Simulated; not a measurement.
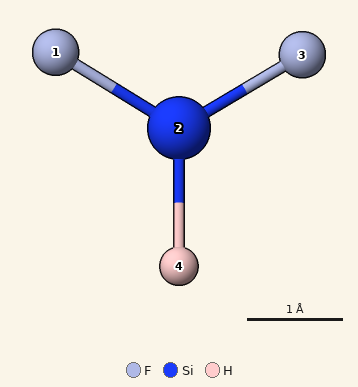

The input geometry (ball-and-stick view, seen on its broad side; atoms are numbered from 1 in the order of the input).

Single-point calculation of SiHF$_{2}$ (charge +1)

SiHF$_{2}$, charge +1, computed with RKS PBE0-D4/def2-TZVPP.

The geometry comes from this level: PBE0-D4/def2-TZVP.

The input
```yaml
crystal:
  periodic: [false, false, false]
  atoms:
    - {symbol: F, position_ang: [1.256088, 0.285158, -0.788967]}
    - {symbol: Si, position_ang: [-0.003043, -0.025566, 0.014269]}
    - {symbol: F, position_ang: [-1.099017, 1.034891, 0.052045]}
    - {symbol: H, position_ang: [-0.154028, -1.294483, 0.722654]}
basis:
  gaussian: {orbitals: def2-TZVPP}
total_charge: 1
hamiltonian: {xc: pbe0, dispersion: d4}
output: {orbitals: {seedname: orbitals}}
```

Hardware: 2 threads of Arm Neoverse V1, 23 GiB of memory available, shared host.

Launch command:
```bash
dft run in.yaml --threads 2 --pin off --events-out ev --progress --plain --max-ram 4352MiB
```

The program's output
```
Functional definition: PBE0
  name "PBE0"
  cite "Adamo & Barone, J. Chem. Phys. 110, 6158 (1999) doi:10.1063/1.478522"
  cite "Perdew, Burke & Ernzerhof, Phys. Rev. Lett. 77, 3865 (1996) doi:10.1103/PhysRevLett.77.3865"
  parent pbe
  parameter a = 0.25
  parameter kappa = 0.804
  parameter beta = 0.06672455060314922
  exchange = (1 - a)*pbe_x(kappa = kappa, mu = beta*pi^2/3) + a*exact_x
  correlation = pbe_c(beta = beta)
662 factors; their error is unknown
mean field evaluation 1: about -13303.3963 eV, gradient 9.5e1 eV
mean field evaluation 2: about -13270.6004 eV, gradient 1.7e2 eV
mean field evaluation 4: about -13315.2325 eV, gradient 2.2e0 eV
mean field evaluation 8: about -13315.2743 eV, gradient 1.8e-2 eV
mean field -13315.27429418 eV, -489.3273048941 hartree, gradient 6.2e-5 eV, S^2 0.000000; 0 other end points of the search recorded, 0 dependent functions left out
reference -13315.27431300 eV, -489.3273055856 hartree; 16, 16 occupied and 102, 102 virtual orbitals, 662 factors
Total energy: -13315.30479802 eV, -489.3284258894 hartree
```

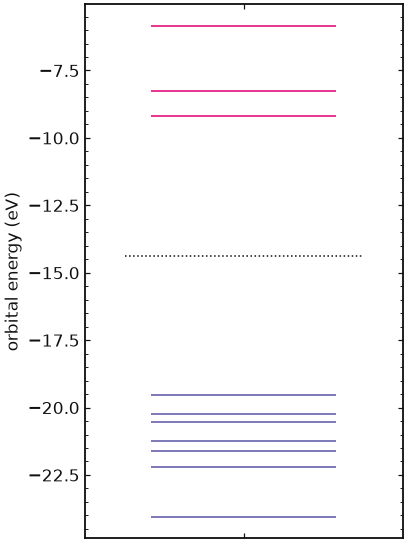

Orbital energies near the frontier; the dotted line parts filled from empty levels, and levels within 0.02 eV of each other stand side by side. Highest filled −19.52 eV, lowest empty −9.20 eV, 10.32 eV apart.

Key numbers

- outcome: converged
- total energy: −13315.3048 eV
- mean-field energy: −13315.2743 eV
- dispersion energy: −0.0305 eV
- SCF solution under orbital rotations: stable
- HOMO: −19.52 eV
- LUMO: −9.20 eV
- wall time: 0.85 s (CPU time 1.5 s)
- peak memory: 0.16 GiB
